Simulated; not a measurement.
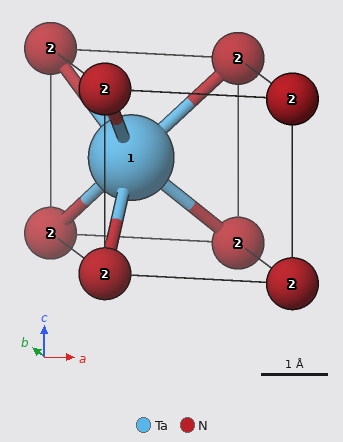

The structure (ball-and-stick view of the cell of the calculation, seen slightly off an axis; atoms are numbered from 1 in the order of the input). Near neighbours in the crystal (not all of them lie inside the picture): Ta has 6 N at 2.23 Å and 8 Ta at 2.88 to 2.94 Å; N has 6 Ta at 2.23 Å.

# Single-point calculation, with input and output: TaN

The run: single-point calculation of TaN (P-6m2, 2 atoms in the cell). Method and program: DFT PBE, scalar-relativistic, plane waves, PAW, spin-polarised.

The structure derives from an entry of the Crystallography Open Database. Figures and captions count atoms from 1; the log counts them from 0 in places.

Output:
```
Engine: dft, x86_64-unknown-linux-gnu
Pseudopotentials: kind: paw
Pseudopotential: Ta, paw, valence charge 13, recommended cutoff 420 eV (normal), Ta.paw
Pseudopotential: N, paw, valence charge 5, recommended cutoff 420 eV (normal), N.paw
Functional definition: PBE
  parameter kappa = 0.804
  parameter beta = 0.06672455060314922
  exchange = pbe_x(kappa = kappa, mu = beta*pi^2/3)
  correlation = pbe_c(beta = beta)
Crystal: 2 atoms, lattice volume = 21.552 Å³
Basis set: ecut = 420 eV, 405 PW (Γ), exchange–correlation on 40×40×40 points (8 copies of the dense FFT grid, shifted against one another)
Bands: 14, of which v1, the nominal top of the filled ones, is band 9 counted from 1 (8 counted from 0)
Symmetry: 12 space group operations
Space group: P-6m2 (ITA 187), of the structure as read, at distance tolerance 2.8e-5 Å
Magnetic group: BNS 187.209 (UNI 1439), of the structure as read, at distance tolerance 2.8e-5 Å
k-points: 28 of 216 (time reversal used)
Non-local potential: Ta, projectors of the file, l = 0: 3, l = 1: 2, l = 2: 2, l = 3: 1
Non-local potential: N, projectors of the file, l = 0: 2, l = 1: 2, l = 2: 1
PAW form: soft (Blöchl's): semilocal exchange-correlation on the pseudo side does not see the compensation charge
PAW one-centre angular grid: Ta, 590 points (default); XC on 64 Gauss nodes
PAW one-centre angular grid: N, 110 points (default); XC on 64 Gauss nodes
Initial density: superposition of atomic densities (chi_scale 0.1, normalization cell, long waves kept (reshape's long-wave potential 0.00 eV rms))
Starting moments: Σ|m| = 1 μB on 1 of 2 sites
Initial wavefunctions: pseudopotential atomic-orbital guess
Functional: x = pbe(κ = 0.804, μ = 0.2195149727645171), c = pbe(β = 0.06672455060314922)
iter 1 solved again at ethr=2.02e-3 eV; its pass at ethr=3.10e-3 eV (dr2=3.64e-1 eV) is discarded
SCF iter   1: F=—  HF=-10318.393504 eV  |F-HF|=—  |Δ(HF+E_count)|=         —  Δρ=4.90e-2 (↑4.90e-2 ↓4.84e-2)  dr2=3.66e-1  dr2_m=3.39e-1  M=0.028 μB ∫|m|=0.109 μB  β_m=0.30  ethr=2.02e-3  ⟨swp⟩=1.0  Hψ=5086  notcnv=0
preconditioner: auto → none  [insulator: Δε(μ)=0.106 eV  Ē_g=12.110 eV  σ=0.100 eV  W_gap=0.55  n_scr=8 (ndim 8)  ℏωp=25.3 eV  f_vac=0.000  D(μ)=0.08/eV (n_scr^D=0)  ε∞_Penn≈5.4]
SCF iter   2: F=—  HF=-10318.435927 eV  |F-HF|=—  |Δ(HF+E_count)|=   4.24e-2  Δρ=3.57e-2 (↑3.22e-2 ↓3.57e-2)  dr2=1.16e-1  dr2_m=1.69e-1  M=0.026 μB ∫|m|=0.093 μB  β_m=0.30  ethr=2.02e-3  ⟨swp⟩=2.1  Hψ=1112  notcnv=0
SCF iter   3: F=—  HF=-10318.480220 eV  |F-HF|=—  |Δ(HF+E_count)|=   4.43e-2  Δρ=2.39e-2 (↑2.22e-2 ↓2.39e-2)  dr2=3.58e-2  dr2_m=8.57e-2  M=0.022 μB ∫|m|=0.074 μB  β_m=0.30  ethr=6.44e-4  ⟨swp⟩=1.1  Hψ=1063  notcnv=0
SCF iter   4: F=—  HF=-10318.508374 eV  |F-HF|=—  |Δ(HF+E_count)|=   2.82e-2  Δρ=1.53e-2 (↑1.45e-2 ↓1.53e-2)  dr2=1.74e-3  dr2_m=4.33e-2  M=0.018 μB ∫|m|=0.061 μB  β_m=0.30  ethr=1.99e-4  ⟨swp⟩=2.0  Hψ=1127  notcnv=0  defer=1
SCF iter   5: F=—  HF=-10318.516670 eV  |F-HF|=—  |Δ(HF+E_count)|=   8.30e-3  Δρ=1.08e-2 (↑1.08e-2 ↓1.05e-2)  dr2=9.79e-5  dr2_m=2.23e-2  M=0.014 μB ∫|m|=0.048 μB  β_m=0.30  ethr=9.69e-6  ⟨swp⟩=2.7  Hψ=1247  notcnv=0  defer=1
SCF iter   6: F=—  HF=-10318.521040 eV  |F-HF|=—  |Δ(HF+E_count)|=   4.37e-3  Δρ=7.67e-3 (↑7.67e-3 ↓7.63e-3)  dr2=3.59e-6  dr2_m=1.16e-2  M=0.011 μB ∫|m|=0.039 μB  β_m=0.30  ethr=5.44e-7  ⟨swp⟩=2.7  Hψ=1189  notcnv=0  defer=4
SCF iter   7: F=—  HF=-10318.523371 eV  |F-HF|=—  |Δ(HF+E_count)|=   2.33e-3  Δρ=5.54e-3 (↑5.52e-3 ↓5.54e-3)  dr2=6.41e-7  dr2_m=6.04e-3  M=0.009 μB ∫|m|=0.031 μB  β_m=0.30  ethr=2.00e-8  ⟨swp⟩=2.9  Hψ=1378  notcnv=0  defer=4
Mixer restart at iter 7: flushing history
spin-set hold released at iteration 7 (site moments contracting): the magnetisation degrees of freedom join the quasi-Newton model from the next iteration; the mixer history was flushed
SCF iter   8: F=—  HF=-10318.524623 eV  |F-HF|=—  |Δ(HF+E_count)|=   1.25e-3  Δρ=4.02e-3 (↑4.02e-3 ↓4.01e-3)  dr2=5.80e-8  dr2_m=3.18e-3  M=0.007 μB ∫|m|=0.025 μB  β_m=0.65  ethr=3.56e-9  ⟨swp⟩=3.0  Hψ=1474  notcnv=0  defer=4
SCF iter   9: F=—  HF=-10318.526154 eV  |F-HF|=—  |Δ(HF+E_count)|=   1.53e-3  Δρ=4.70e-4 (↑2.49e-4 ↓4.70e-4)  dr2=1.36e-5  dr2_m=2.51e-5  M=0.001 μB ∫|m|=0.005 μB  β_m=0.82  ethr=3.22e-10  ⟨swp⟩=4.3  Hψ=2018  notcnv=0  defer=4
SCF iter  10: F=—  HF=-10318.526184 eV  |F-HF|=—  |Δ(HF+E_count)|=   3.04e-5  Δρ=4.06e-4 (↑4.06e-4 ↓1.24e-4)  dr2=6.53e-5  dr2_m=4.44e-6  M=0.000 μB ∫|m|=0.002 μB  β_m=0.82  ethr=3.22e-10  ⟨swp⟩=4.0  Hψ=1806  notcnv=0  defer=6
SCF iter  11: F=—  HF=-10318.526173 eV  |F-HF|=—  |Δ(HF+E_count)|=   1.12e-5  Δρ=1.34e-4 (↑2.20e-5 ↓1.34e-4)  dr2=5.00e-6  dr2_m=8.03e-7  M=0.000 μB ∫|m|=0.001 μB  β_m=0.79  ethr=3.22e-10  ⟨swp⟩=4.0  Hψ=1817  notcnv=0  defer=6
SCF iter  12: F=—  HF=-10318.526172 eV  |F-HF|=—  |Δ(HF+E_count)|=   4.80e-7  Δρ=2.21e-5 (↑4.90e-6 ↓2.21e-5)  dr2=1.27e-7  dr2_m=2.55e-8  M=0.000 μB ∫|m|=0.000 μB  β_m=0.90  ethr=3.22e-10  ⟨swp⟩=2.8  Hψ=1356  notcnv=0  defer=7
iter 13 did not close the SCF: its close was put off for a magnetic moment that had not settled (scf_convergence_deferred on its scf_iter line)
SCF iter  13: F=-10318.526172 eV  HF=-10318.526172 eV  |F-HF|=7.40e-10  |Δ(HF+E_count)|=   8.53e-9  Δρ=2.23e-6 (↑9.40e-7 ↓2.23e-6)  dr2=1.18e-9  dr2_m=2.77e-10  M=-0.000 μB ∫|m|=0.000 μB  β_m=0.81  ethr=3.22e-10  ⟨swp⟩=7.6  Hψ=3081  notcnv=0
SCF iter  14: F=-10318.526172 eV  HF=-10318.526172 eV  |F-HF|=1.82e-12  |Δ(HF+E_count)|=  1.15e-10  Δρ=1.73e-7 (↑1.49e-7 ↓1.73e-7)  dr2=2.58e-12  dr2_m=4.52e-12  M=-0.000 μB ∫|m|=0.000 μB  ethr=6.53e-12  ⟨swp⟩=1.0  Hψ=2189  notcnv=0
WARN: the starting moments were not kept: the SCF closed with an absolute magnetisation of 1.6e-6 μB, where they sum to 1 μB in size (1 site). That is at most 0.1 of that sum. Measured as dr2_m measures the in/out step, that magnetisation stands 5.2e-13 eV from none, at or under the dr2_threshold of 1.0e-7 eV: it is no larger than a step whose dr2_m would equal this threshold. The system may hold no moment; this SCF shows only that its start led to no more than that. To try another start: raise the starting moments (crystal.atoms[].spin, magnetization.per_species, magnetization.initial_magnetization, or on a non-collinear deck that types none of these the spinor_matrix: blocks that start its atoms; where the total moment is fixed, keep their sum and leave initial_magnetization as it is; typed ones take the place of any that the run laid by itself, positive ones on a crystal's lanthanoids without a Hubbard term where scf.initial_density.shell_occupations: [] is typed) or, if the notice of its spin-set hold's release reads "site moments contracting" or "site moments show no strong build", lengthen the hold (scf.mixing.spin_hold: { on: { confirm: 4 } }). Each may lead to a state that holds a moment. A second SCF, from the converged charge density, with the starting moments and any scf.initial_density.shell_occupations laid on it anew, would have followed, and was not run: the deck does not ask for one (magnetization.retry_lost_moments is false, the default). To let it run, set magnetization.retry_lost_moments: true and run the deck again, where that key's refused combinations let it; where memory then withholds it, that run's warning says so.
SCF 1 converged in 14 iterations: F = -10318.526172 eV  dr2 = 2.58e-12
  greatest PAW one-centre occupation: 0.999 electrons in one spin orbital (limit 2), on the Ta atom at site 0 (counted from 0), in its partial waves of l = 0
```

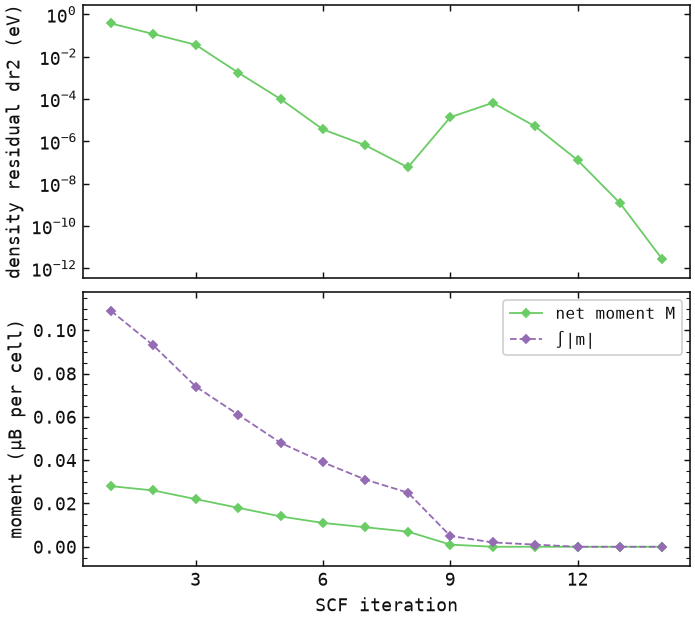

Convergence of the self-consistent field: density residual dr2 and magnetic moment against the SCF iteration. The residual falls unevenly and jumps up by a factor of two or more 2 times on the way down. The net moment stays at 0.0 μB per cell, and ∫|m| falls to zero.

```
SCF converged after 14 iterations
Magnetization: -0.0000 μB (9.0000 up, 9.0000 down)
Absolute magnetization: 0.0000 μB (∫|ρ↑−ρ↓|, with the PAW one-centre terms)
Spin contamination: 0.0000 ħ² per cell (⟨S²⟩ above its minimum at these occupations)
Per-site moments (μB) at R_I (Å): [(-2.069941091860834e-7, 0.918236613984551), (-2.0379814631548614e-7, 0.918236613984551)]
Free energy (F): -10318.526172 eV
Harris-Foulkes:  -10318.526172 eV  (|F-HF|=1.82e-12)
Internal energy: -10318.524973 eV  (E = F + TS)
E sigma→0 (E₀):  -10318.525573 eV
Entropy (-TS):   -0.001199 eV (-0.600 meV/atom)
Fermi energy:    20.448992 eV
--- Per-component energies (eV) ---
  E_band       = -52.005033
  E_kinetic    = 499.832486
  E_local      = -603.138670  (includes V_loc(G=0)·N_el)
  E_nonlocal   = 59.780130
  E_hartree    = 203.443228
  E_xc         = -280.132247
  E_vxc        = -282.612636  (∫ρ·V_xc dr)
  E_paw        = -8524.286526  (= ΣΔE_a)
  E_vpaw       = -132.753016  (= ΣTr[D̂ρ^β])
  E_aug_tail   = 0.000201  (compensation charges beyond the density's cutoff)
  E_ewald      = -1674.023574
  E_smearing   = -0.001199  (= −TS)
  E_closure    = 0.000000  (closes the sum)
  Σ components = -10318.526172   (vs F -10318.526172, Δ=0.00e0)
--- Forces (eV/Å), atoms counted from 1 ---
  atom   1  Ta     0.00000000     0.00000000     0.00000000
  atom   2  N      0.00000000     0.00000000     0.00000000
  max |Σ_I F_I| component: 2.59e-16 eV/Å
--- Stress (GPa, compression-positive) ---
        4.367265       0.000000       0.000000
        0.000000       4.367265       0.000000
        0.000000       0.000000       5.353833
  P = ⅓ Tr σ = 4.6961 GPa (46.961 kbar)
--- Band table (eV; the first three rows and the last of 56) ---
  k-point 0 ↑: bands = ["-48.1999", "-14.5532", "-14.2829", "-14.2829", "2.4811", "15.6730", "15.6730", "16.0400", "17.3045", "22.4394", "23.8223", "23.8223", "24.2597", "24.2597"]
  k-point 1 ↑: bands = ["-48.1872", "-14.7985", "-14.2629", "-14.2629", "3.0261", "14.4403", "15.8877", "15.8877", "18.6797", "21.9145", "21.9145", "23.3473", "25.1539", "25.1539"]
  k-point 2 ↑: bands = ["-48.1619", "-15.2607", "-14.2225", "-14.2225", "4.2802", "12.1074", "16.3120", "16.3120", "20.4834", "20.4834", "21.2086", "24.3368", "24.3368", "25.3765"]
  k-point 27 ↓: bands = ["-48.0656", "-15.1816", "-14.8979", "-14.8294", "4.5016", "12.0261", "13.6848", "16.3335", "19.8769", "24.7018", "25.2880", "26.9607", "27.7992", "29.5937"]
--- Löwdin populations: 2 sites ---
  site symbol       q [e]    m [muB]
     0     Ta     12.2272    -0.0000
     1      N      5.6848    -0.0000
  spilling = 0.004888 (of n_electrons = 18.000000)
```

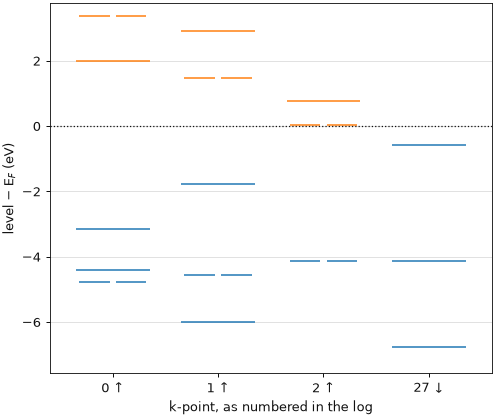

Kohn–Sham levels near the Fermi level (dotted) at the few k-points that the log prints; levels within 0.02 eV of each other stand side by side. The system is metallic on the full mesh.

This output came from the following input.

Input file:
```yaml
crystal:
  lattice:
    - [2.9379988584, 0.0, 0.0]
    - [-1.4689994292, 2.5443816477, 0.0]
    - [0.0, 0.0, 2.883]
  atoms:
    - { symbol: Ta, position: [0.3333333333, 0.6666666667, 0.5], spin: 1.0 }
    - { symbol: "N", position: [0.0, 0.0, 0.0] }
basis:
  ecutwfc: 420
kpoints:
  mp_grid: { grid: [6, 6, 6] }
hamiltonian:
  xc: pbe
scf:
  occupations: { method: gaussian, width: 0.1 }
  lower_state_search: "off"
output:
  forces: true
  stress: true
  eigenvalues: true
  populations: true
magnetization:
  spin_polarized: true
```

Command:
```bash
dft run input.yaml --threads 1 --pin off --max-ram 2560MiB --backend cpu --events-out ev --progress --plain --runs-dir out
```

Results in brief:

| quantity | value |
| --- | --- |
| outcome | converged |
| space group (tolerance 0.01 Å) | P-6m2 (187) |
| electrons treated | 18 |
| free energy | −10318.5262 eV |
| Fermi energy | 20.449 eV |
| gap on the k-point mesh | none (metallic) |
| net moment of the cell | 0.00 μB |
| integrated absolute moment | 0.00 μB |
| pressure | 4.70 GPa |
| largest force (length of the vector) | under 0.001 eV/Å |
| hardware | 1 thread of AMD EPYC (Zen 5), 64 GiB of memory available, shared host |
| wall time | 1.1 s |
| peak memory | 0.34 GiB |

Notes:

The program warns: some starting moments were not kept. Spin–orbit coupling is left out, which matters for Ta.
